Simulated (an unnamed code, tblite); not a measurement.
**The cluster NiO2: spin states and exact exchange**

Is the singlet the ground state of the cluster NiO2? Other spin states are computed and compared level by level.

Computed with the unnamed code, Gaussian basis. Level: as each input shows.

Levels to be run: triplet, relaxed (GFN1-xTB, GFN2-xTB, PBE0-D4/def2-TZVP, PBE-D4/def2-TZVP, r2SCAN-D4/def2-TZVP, B2PLYP/def2-TZVP, r2SCAN0-D4/def2-TZVP, ωB97M-V/def2-TZVP, ωB97X-V/def2-TZVP, PBE-QIDH/def2-TZVP, HF/STO-3G, CCSD(T)/def2-TZVPP, MP2/def2-TZVP, RPA/def2-TZVP); quintet, relaxed (GFN1-xTB, GFN2-xTB, PBE0-D4/def2-TZVP, PBE-D4/def2-TZVP, r2SCAN-D4/def2-TZVP, B2PLYP/def2-TZVP, r2SCAN0-D4/def2-TZVP, ωB97M-V/def2-TZVP, ωB97X-V/def2-TZVP, PBE-QIDH/def2-TZVP, HF/STO-3G, CCSD(T)/def2-TZVPP, MP2/def2-TZVP, RPA/def2-TZVP); broken-symmetry singlet, at the geometry of the singlet (PBE0-D4/def2-TZVP, PBE-D4/def2-TZVP, r2SCAN-D4/def2-TZVP); the singlet's energies come from earlier runs.

### 1 The structure

The geometry is that of the singlet, from an earlier relaxation (r2SCAN-D4/def2-TZVP). At that level it is the lowest of the isomers that a small search found.

3 atoms, charge 0, spin multiplicity 1.

Atoms are counted from 1 here; the program's logs count them from 0.

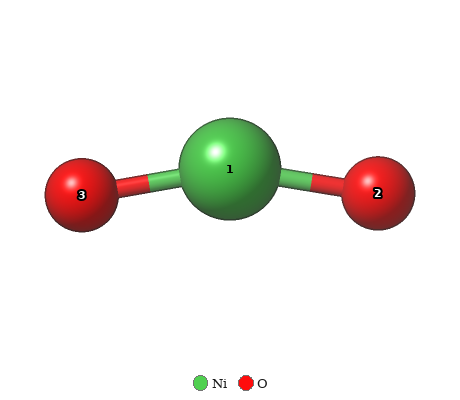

The geometry (nickel green, oxygen red); atoms are numbered from 1 in the order of the file.

No spin-orbit coupling is included.

### 2 Relaxing the triplet

in.yaml reads:

```yaml
crystal:
  periodic: [false, false, false]
  atoms:
    - {symbol: Ni, position_ang: [0.163008, -0.059805, 0.033991]}
    - {symbol: O, position_ang: [-0.002161, -0.571180, -1.455134]}
    - {symbol: O, position_ang: [-0.160857, 0.630974, 1.421152]}
basis:
  gaussian: {orbitals: def2-TZVP}
magnetization: {spin_polarized: true, initial_magnetization: 2}
hamiltonian: {xc: r2scan, dispersion: d4}
scf: {omitted_lower_state_checks: [starts]}
output: {orbitals: {seedname: orbitals}}
relax: {f_tol: 0.02, max_steps: 100}
```

Launch:

```
dft run in.yaml --threads 4 --pin off --events-out ev --progress --plain --max-ram 3916MiB
```

Standard output, shortened:

```text
Functional definition: r2SCAN
  name "r2SCAN"
  cite "Furness, Kaplan, Ning, Perdew & Sun, J. Phys. Chem. Lett. 11, 8208 (2020) doi:10.1021/acs.jpclett.0c02405"
  cite "Furness, Kaplan, Ning, Perdew & Sun, J. Phys. Chem. Lett. 11, 9248 (2020) doi:10.1021/acs.jpclett.0c03077"
  parent r2scan
[...]
749 factors; their error is unknown
[...]
mean field -45134.20835285 eV, -1658.6515639021 hartree, gradient 8.2e-6 eV, S^2 2.355964; 1 other end points of the search recorded, 0 dependent functions left out
[...]
reference -45134.20836328 eV, -1658.6515642854 hartree; 23, 21 occupied and 84, 86 virtual orbitals, 749 factors
WARN: the results are in doubt because the forces break the atoms' symmetry
[...]
749 factors; their error is unknown
mean field -45134.30232436 eV, -1658.6550172913 hartree, gradient 3.1e-10 eV, S^2 2.644427; 0 other end points of the search recorded, 0 dependent functions left out
[...]
reference -45134.30233462 eV, -1658.6550176684 hartree; 23, 21 occupied and 84, 86 virtual orbitals, 749 factors
Total energy: -45134.31092738 eV, -1658.6553334466 hartree
Atom 0 at     0.006228     0.004481     0.018522 Å, force    -0.005518     0.001656    -0.002087 eV/Å
Atom 1 at     0.077156    -0.634137    -1.524711 Å, force     0.001923     0.005428     0.016000 eV/Å
Atom 2 at    -0.083394     0.629645     1.506198 Å, force     0.003596    -0.007085    -0.013914 eV/Å
Dipole moment:     0.006924     0.013227     0.041540 e Å
Checks for a lower state left out: starts
```

It took 57 s on 4 threads of INTEL XEON PLATINUM 8581C at 2.30GHz, shared host.

Along the way: (the energy doesn't fall at every step)

```tsv
step	energy from step 1 (eV)	largest force component (eV/Å)
1	0.0000	1.7196
2	-0.0398	1.1432
3	-0.0725	0.1829
4	-0.0744	0.1247
5	-0.0764	0.1624
6	0.0154	3.0956
7	-0.0621	1.6113
8	-0.0849	0.1310
9	-0.0900	0.5255
10	-0.0935	0.1016
11	-0.0938	0.0160
```

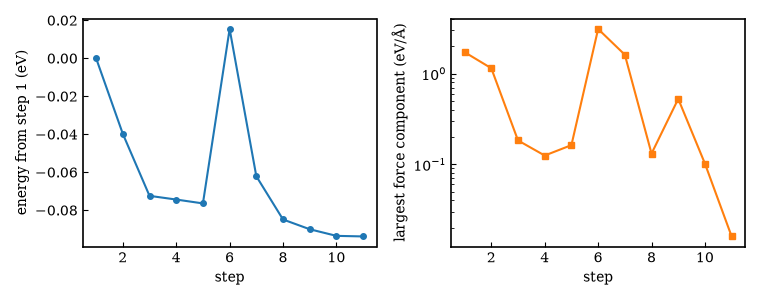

Energy and largest force along the relaxation.

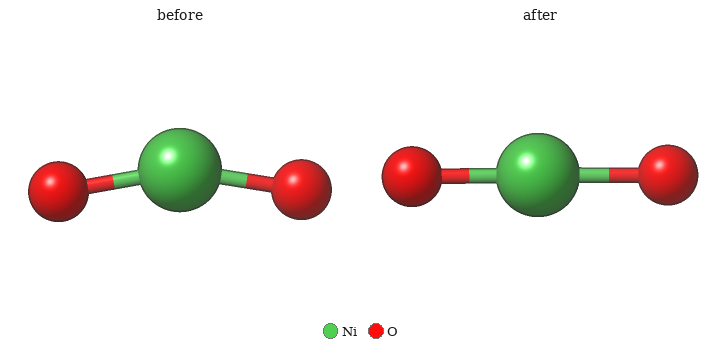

The geometry before (left) and after (right).

Distances of close pairs at the start and the end, largest changes first:

```tsv
bond	before (Å)	after (Å)	change (Å)
Ni1–O2	1.583	1.672	+0.089
Ni1–O3	1.583	1.616	+0.033
```

### 3 Triplet, GFN1-xTB

Tight binding, by tblite at 300 K electronic temperature and without a spin-polarisation term:

```python
tblite.interface.Calculator('GFN1-xTB', numbers, positions, charge=0, uhf=2).singlepoint()
```

Energy -361.1182 eV.

### 4 Triplet, GFN2-xTB

Tight binding, by tblite at 300 K electronic temperature and without a spin-polarisation term:

```python
tblite.interface.Calculator('GFN2-xTB', numbers, positions, charge=0, uhf=2).singlepoint()
```

Energy -345.4352 eV.

### 5 Triplet, PBE0-D4/def2-TZVP

start.molden holds the orbitals of an earlier run on this state, given as this run's starting guess.

in.yaml reads:

```yaml
crystal:
  periodic: [false, false, false]
  atoms:
    - {symbol: Ni, position_ang: [0.006228, 0.004481, 0.018522]}
    - {symbol: O, position_ang: [0.077156, -0.634137, -1.524711]}
    - {symbol: O, position_ang: [-0.083394, 0.629645, 1.506198]}
basis:
  gaussian: {orbitals: def2-TZVP, initial_orbitals: start.molden}
magnetization: {spin_polarized: true, initial_magnetization: 2}
hamiltonian: {xc: pbe0, dispersion: d4}
output: {orbitals: {seedname: orbitals}}
```

Same command.

Standard output, shortened:

```text
Functional definition: PBE0
  name "PBE0"
  cite "Adamo & Barone, J. Chem. Phys. 110, 6158 (1999) doi:10.1063/1.478522"
  cite "Perdew, Burke & Ernzerhof, Phys. Rev. Lett. 77, 3865 (1996) doi:10.1103/PhysRevLett.77.3865"
  parent pbe
[...]
840 factors; their error is unknown
[...]
mean field -45124.92222154 eV, -1658.3103048707 hartree, gradient 2.9e-7 eV, S^2 2.861034; 16 other end points of the search recorded, 0 dependent functions left out
reference -45124.92224471 eV, -1658.3103057224 hartree; 23, 21 occupied and 84, 86 virtual orbitals, 840 factors
Total energy: -45124.95510747 eV, -1658.3115134062 hartree
```

It took 63 s on 4 threads of INTEL XEON PLATINUM 8581C at 2.30GHz, shared host.

HOMO -8.63 eV, LUMO -4.65 eV (over both spins); ⟨S²⟩ 2.861 (pure: 2.00); the next solution that the search met lies 0.087 eV higher. Doubts: spin contamination.

### 6 Triplet, PBE-D4/def2-TZVP

in.yaml: that of step 5 with these lines changed.

```diff
@@ -9,3 +9,4 @@
 magnetization: {spin_polarized: true, initial_magnetization: 2}
-hamiltonian: {xc: pbe0, dispersion: d4}
+hamiltonian: {xc: pbe, dispersion: d4}
+scf: {omitted_lower_state_checks: [starts]}
 output: {orbitals: {seedname: orbitals}}
```

Same command.

Standard output, shortened:

```text
Functional definition: PBE
  name "PBE"
  cite "Perdew, Burke & Ernzerhof, Phys. Rev. Lett. 77, 3865 (1996) doi:10.1103/PhysRevLett.77.3865"
  parent pbe
[...]
749 factors; their error is unknown
[...]
mean field -45126.53579488 eV, -1658.3696025974 hartree, gradient 3.9e-6 eV, S^2 2.200255; 0 other end points of the search recorded, 0 dependent functions left out
reference -45126.53582920 eV, -1658.3696038586 hartree; 23, 21 occupied and 84, 86 virtual orbitals, 749 factors
Total energy: -45126.57520035 eV, -1658.3710507215 hartree
Checks for a lower state left out: starts
```

Run time: 2.3 s. Hardware: 4 threads of INTEL XEON PLATINUM 8581C at 2.30GHz, shared host.

From the report: HOMO -6.83 eV, LUMO -6.63 eV (over both spins); ⟨S²⟩ 2.200 (pure: 2.00). Doubts: spin contamination.

### 7 Triplet, r2SCAN-D4/def2-TZVP

in.yaml: that of step 6 with these lines changed.

```diff
@@ -9,3 +9,3 @@
 magnetization: {spin_polarized: true, initial_magnetization: 2}
-hamiltonian: {xc: pbe, dispersion: d4}
+hamiltonian: {xc: r2scan, dispersion: d4}
 scf: {omitted_lower_state_checks: [starts]}
```

The command is unchanged.

Standard output, shortened:

```text
Functional definition: r2SCAN
  name "r2SCAN"
  cite "Furness, Kaplan, Ning, Perdew & Sun, J. Phys. Chem. Lett. 11, 8208 (2020) doi:10.1021/acs.jpclett.0c02405"
  cite "Furness, Kaplan, Ning, Perdew & Sun, J. Phys. Chem. Lett. 11, 9248 (2020) doi:10.1021/acs.jpclett.0c03077"
  parent r2scan
[...]
749 factors; their error is unknown
[...]
mean field -45134.30227349 eV, -1658.6550154218 hartree, gradient 6.3e-6 eV, S^2 2.644537; 1 other end points of the search recorded, 0 dependent functions left out
reference -45134.30228375 eV, -1658.6550157989 hartree; 23, 21 occupied and 84, 86 virtual orbitals, 749 factors
Total energy: -45134.31087651 eV, -1658.6553315772 hartree
Checks for a lower state left out: starts
```

It took 9.5 s on 4 threads of INTEL XEON PLATINUM 8581C at 2.30GHz, shared host.

Report: HOMO -7.14 eV, LUMO -6.17 eV (over both spins); ⟨S²⟩ 2.645 (pure: 2.00). Doubts: spin contamination.

### 8 Triplet, B2PLYP/def2-TZVP

in.yaml: that of step 7 with these lines changed.

```diff
@@ -9,4 +9,3 @@
 magnetization: {spin_polarized: true, initial_magnetization: 2}
-hamiltonian: {xc: r2scan, dispersion: d4}
+hamiltonian: {xc: {name: B2PLYP}}
 scf: {omitted_lower_state_checks: [starts]}
-output: {orbitals: {seedname: orbitals}}
```

Same command.

Standard output, shortened:

```text
Functional definition: B2PLYP
  name "B2PLYP"
  cite "Grimme, J. Chem. Phys. 124, 034108 (2006) doi:10.1063/1.2148954"
  cite "Becke, Phys. Rev. A 38, 3098 (1988) doi:10.1103/PhysRevA.38.3098"
  cite "Lee, Yang & Parr, Phys. Rev. B 37, 785 (1988) doi:10.1103/PhysRevB.37.785"
[...]
842 factors; integrals over basis functions are off by at most 1.0e-3 eV
[...]
mean field -45117.91200699 eV, -1658.0526842377 hartree, gradient 2.8e-6 eV, S^2 2.997843; 0 other end points of the search recorded, 0 dependent functions left out
7 core orbitals not correlated: weight in the atoms' cores, before any rotation towards them, 1.000 or more for the frozen orbitals, at most 0.000 for the correlated occupied ones
reference -45117.91212695 eV, -1658.0526886462 hartree; 16, 14 occupied and 84, 86 virtual orbitals, 842 factors
second order -32.92466027 eV of doubles, -0.00000000 eV of singles
Total energy: -45126.80178523 eV, -1658.3793775622 hartree
Checks for a lower state left out: starts
```

Wall time 3.4 s (4 threads of INTEL XEON PLATINUM 8581C at 2.30GHz, shared host).

⟨S²⟩ 2.998 (pure: 2.00). Doubts: spin contamination.

### 9 Triplet, r2SCAN0-D4/def2-TZVP

in.yaml: that of step 8 with these lines changed.

```diff
@@ -9,3 +9,4 @@
 magnetization: {spin_polarized: true, initial_magnetization: 2}
-hamiltonian: {xc: {name: B2PLYP}}
+hamiltonian: {xc: {name: r2SCAN0}, dispersion: d4}
 scf: {omitted_lower_state_checks: [starts]}
+output: {orbitals: {seedname: orbitals}}
```

Launched as before.

Standard output, shortened:

```text
Functional definition: r2SCAN0
  name "r2SCAN0"
  cite "Bursch, Neugebauer, Ehlert & Grimme, J. Chem. Phys. 156, 134105 (2022) doi:10.1063/5.0086040"
  cite "Furness, Kaplan, Ning, Perdew & Sun, J. Phys. Chem. Lett. 11, 8208 (2020) doi:10.1021/acs.jpclett.0c02405"
  cite "Furness, Kaplan, Ning, Perdew & Sun, J. Phys. Chem. Lett. 11, 9248 (2020) doi:10.1021/acs.jpclett.0c03077"
  parent r2scan
[...]
840 factors; their error is unknown
[...]
mean field -45131.39198527 eV, -1658.5480643026 hartree, gradient 1.5e-6 eV, S^2 2.950158; 1 other end points of the search recorded, 0 dependent functions left out
reference -45131.39199264 eV, -1658.5480645734 hartree; 23, 21 occupied and 84, 86 virtual orbitals, 840 factors
Total energy: -45131.40238718 eV, -1658.5484465657 hartree
Checks for a lower state left out: starts
```

Wall time 14 s (4 threads of INTEL XEON PLATINUM 8581C at 2.30GHz, shared host).

From the report: HOMO -8.83 eV, LUMO -4.19 eV (over both spins); ⟨S²⟩ 2.950 (pure: 2.00). Doubts: spin contamination.

### 10 Triplet, ωB97M-V/def2-TZVP

in.yaml: that of step 9 with these lines changed.

```diff
@@ -9,3 +9,3 @@
 magnetization: {spin_polarized: true, initial_magnetization: 2}
-hamiltonian: {xc: {name: r2SCAN0}, dispersion: d4}
+hamiltonian: {xc: {name: wB97M-V}}
 scf: {omitted_lower_state_checks: [starts]}
```

Launched as before.

Standard output, shortened:

```text
Functional definition: wB97M-V
  name "wB97M-V"
  cite "Mardirossian & Head-Gordon, J. Chem. Phys. 144, 214110 (2016) doi:10.1063/1.4952647"
  cite "Becke, J. Chem. Phys. 107, 8554 (1997) doi:10.1063/1.475007"
  cite "Vydrov & Van Voorhis, J. Chem. Phys. 133, 244103 (2010) doi:10.1063/1.3521275"
  # Of w^i u^j: cxij and so on, Table III.
[...]
  gx(w, u) = 1 - cx + cx01*u + cx10*w
[...]
814 factors; their error is unknown
128 factors; integrals over basis functions are off by at most 5.2e-5 eV
[...]
mean field -45132.11190099 eV, -1658.5745207172 hartree, gradient 6.2e-6 eV, S^2 2.902390; 0 other end points of the search recorded, 0 dependent functions left out
reference -45132.11193525 eV, -1658.5745219763 hartree; 23, 21 occupied and 84, 86 virtual orbitals, 814 factors
Total energy: -45132.11193525 eV, -1658.5745219763 hartree
Checks for a lower state left out: starts
```

It took 8 s on 4 threads of INTEL XEON PLATINUM 8581C at 2.30GHz, shared host.

Report: HOMO -11.00 eV, LUMO -2.51 eV (over both spins); ⟨S²⟩ 2.902 (pure: 2.00). Doubts: spin contamination.

### 11 Triplet, ωB97X-V/def2-TZVP

in.yaml: that of step 10 with these lines changed.

```diff
@@ -9,3 +9,3 @@
 magnetization: {spin_polarized: true, initial_magnetization: 2}
-hamiltonian: {xc: {name: wB97M-V}}
+hamiltonian: {xc: {name: wB97X-V}}
 scf: {omitted_lower_state_checks: [starts]}
```

Launched as before.

Standard output, shortened:

```text
Functional definition: wB97X-V
  name "wB97X-V"
  cite "Mardirossian & Head-Gordon, Phys. Chem. Chem. Phys. 16, 9904 (2014) doi:10.1039/C3CP54374A"
  cite "Becke, J. Chem. Phys. 107, 8554 (1997) doi:10.1063/1.475007"
  cite "Vydrov & Van Voorhis, J. Chem. Phys. 133, 244103 (2010) doi:10.1063/1.3521275"
[...]
      + integral(e_c_pw_opposite_spin*poly(b97_u_opposite, cos0, cos1)) + vv10(b, c)
[...]
814 factors; their error is unknown
128 factors; integrals over basis functions are off by at most 5.2e-5 eV
[...]
mean field -45129.83423653 eV, -1658.4908180921 hartree, gradient 6.0e-6 eV, S^2 2.895055; 0 other end points of the search recorded, 0 dependent functions left out
reference -45129.83423528 eV, -1658.4908180461 hartree; 23, 21 occupied and 84, 86 virtual orbitals, 814 factors
Total energy: -45129.83423528 eV, -1658.4908180461 hartree
Checks for a lower state left out: starts
```

Run time: 7 s. Hardware: 4 threads of INTEL XEON PLATINUM 8581C at 2.30GHz, shared host.

From the report: HOMO -11.08 eV, LUMO -2.41 eV (over both spins); ⟨S²⟩ 2.895 (pure: 2.00). Doubts: spin contamination.

### 12 Triplet, PBE-QIDH/def2-TZVP

in.yaml: that of step 11 with these lines changed.

```diff
@@ -9,4 +9,3 @@
 magnetization: {spin_polarized: true, initial_magnetization: 2}
-hamiltonian: {xc: {name: wB97X-V}}
+hamiltonian: {xc: {name: PBE-QIDH}}
 scf: {omitted_lower_state_checks: [starts]}
-output: {orbitals: {seedname: orbitals}}
```

Same command.

Standard output, shortened:

```text
Functional definition: PBE-QIDH
  name "PBE-QIDH"
  cite "Brémond, Sancho-García, Pérez-Jiménez & Adamo, J. Chem. Phys. 141, 031101 (2014) doi:10.1063/1.4890314"
  cite "Perdew, Burke & Ernzerhof, Phys. Rev. Lett. 77, 3865 (1996) doi:10.1103/PhysRevLett.77.3865"
[...]
842 factors; integrals over basis functions are off by at most 1.0e-3 eV
[...]
mean field -45108.64137381 eV, -1657.7119947522 hartree, gradient 2.6e-6 eV, S^2 3.010581; 0 other end points of the search recorded, 0 dependent functions left out
7 core orbitals not correlated: weight in the atoms' cores, before any rotation towards them, 1.000 or more for the frozen orbitals, at most 0.000 for the correlated occupied ones
reference -45108.64138205 eV, -1657.7119950551 hartree; 16, 14 occupied and 84, 86 virtual orbitals, 842 factors
second order -29.33315572 eV of doubles, -0.00000000 eV of singles
Total energy: -45118.41910062 eV, -1658.0713195851 hartree
Checks for a lower state left out: starts
```

It took 3.5 s on 4 threads of INTEL XEON PLATINUM 8581C at 2.30GHz, shared host.

⟨S²⟩ 3.011 (pure: 2.00). Doubts: spin contamination.

### 13 Triplet, HF/STO-3G

in.yaml: that of step 12 with these lines changed.

```diff
@@ -7,5 +7,6 @@
 basis:
-  gaussian: {orbitals: def2-TZVP, initial_orbitals: start.molden}
+  gaussian: {orbitals: STO-3G}
 magnetization: {spin_polarized: true, initial_magnetization: 2}
-hamiltonian: {xc: {name: PBE-QIDH}}
+hamiltonian: {xc: hf}
 scf: {omitted_lower_state_checks: [starts]}
+output: {orbitals: {seedname: orbitals}}
```

Launched as before.

Standard output, shortened:

```text
Functional definition: HF
  name "HF"
  cite "Fock, Z. Phys. 61, 126 (1930) doi:10.1007/BF01340294"
  parent pbe
[...]
300 factors; integrals over basis functions are off by at most 5.6e-4 eV
[...]
a density is far from that of the atoms, so the factors are made again for it
322 factors; integrals over basis functions are off by at most 1.8e-5 eV
[...]
mean field -44566.73422726 eV, -1637.7972744344 hartree, gradient 6.6e-6 eV, S^2 3.536373; 0 other end points of the search recorded, 0 dependent functions left out
reference -44566.73422726 eV, -1637.7972744344 hartree; 23, 21 occupied and 5, 7 virtual orbitals, 322 factors
Total energy: -44566.73422726 eV, -1637.7972744344 hartree
Checks for a lower state left out: starts
```

Wall time 0.8 s (4 threads of INTEL XEON PLATINUM 8581C at 2.30GHz, shared host).

From the report: HOMO -7.26 eV, LUMO 5.12 eV (over both spins); ⟨S²⟩ 3.536 (pure: 2.00). Doubts: spin contamination.

[end of part 1 of 3]

Hardware used for the timed runs behind this: 4 threads of Intel Xeon Platinum 8581C. The machines were shared, and the unnamed code was a development build.
